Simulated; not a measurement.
System: GdAg, space group Pm-3m.

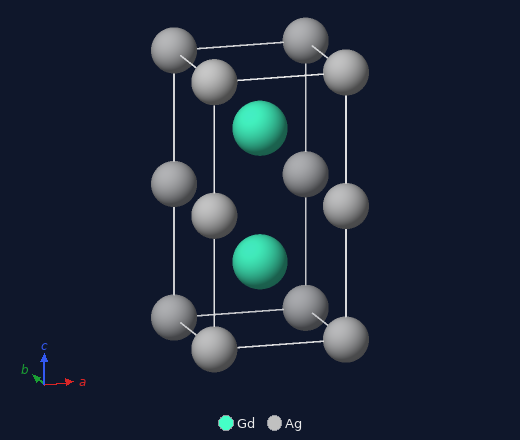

The structure (gadolinium teal, silver light grey). Some periodic images of atoms are drawn too.

```
Gd Ag
1.0
     3.65300    0.00000    0.00000
     0.00000    3.65300    0.00000
     0.00000    0.00000    7.30600
Gd Ag
2 2
Direct
  0.50000 0.50000 0.25000
  0.50000 0.50000 0.75000
  0.00000 0.00000 0.00000
  0.00000 0.00000 0.50000
```

Method: PBEsol with U = 6 eV on Gd f; plane-wave spin-polarised DFT, collinear, default PAW files, self-consistent single point. Settings: cutoff 420 eV, 12×12×6 k-mesh, Fermi-Dirac occupations, smearing width 0.1 eV, search for lower states off, initial order antiferro q=(0,0,1/2) +-, supercell matrix ([1, 0, 0], [0, 1, 0], [0, 0, 2]), start orbitals atoms, PAW set soft 2, starting moments 7 -7 0 0 μB. Functional: PBEsol with U = 6 eV on Gd f. The cell is a database entry; whether it is the phase that this substance takes at low temperature was not checked, so the results belong to this structure alone. The program's own search for lower states was off in the run that this rests on. The 4f shell is half filled, so it carries no orbital moment to first order.

Q: Give the site moment at this level of theory.

By Hund's rule a half-filled 4f shell holds seven parallel spins, so Gd carries about 7 μB. Opposed moments of equal size cancel, so the cell has no net moment. Symmetry leaves 2 kinds of site among the 4 atoms, and equivalent atoms carry values of equal size. Of the site moment by atom, the largest in size is 7.19 μB, on Gd1.

Site moment by atom:

| atom | site moment (μB) |
| --- | --- |
| Gd1 | 7.19 |
| Gd2 | -7.19 |
| Ag3 | 0.00 |
| Ag4 | 0.00 |

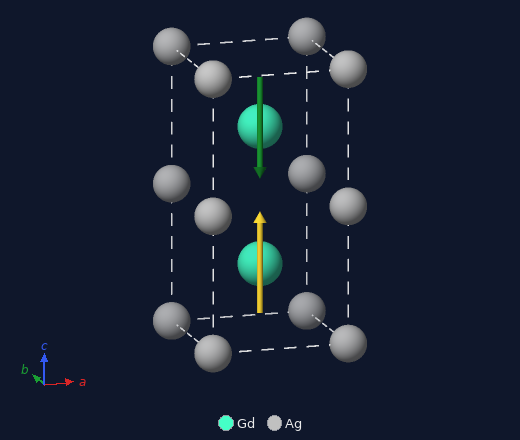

Site moment as arrows, the longest 7.19 μB. Up and down stand for the sign. Arrows give size and sign along the axis of quantisation, drawn up and down the page. The two directions have two colours.

The run (SCF, PBEsol+U, spin-polarised, GdAg, 4 atoms, k-mesh 12×12×6, cutoff 420 eV) took 15 s on 4 threads of Arm Neoverse V1, shared host.

[Logs and program files are shortened in this print: banners, set-up blocks, solver, clock and traceback lines can be left out without a mark of their own.]

[Logs are printed without paths, hosts, clocks, repeated set-up lines and the standing remarks that a program may print on its own settings, such as how far it seeks lower states.]

[Hosts, paths, dates, database ids (printed as entryN), source tags and the programs' standing remarks are cut or masked in the printed files.]

[Where a cell is said to come from a database of computed structures, the database is the Materials Project.]
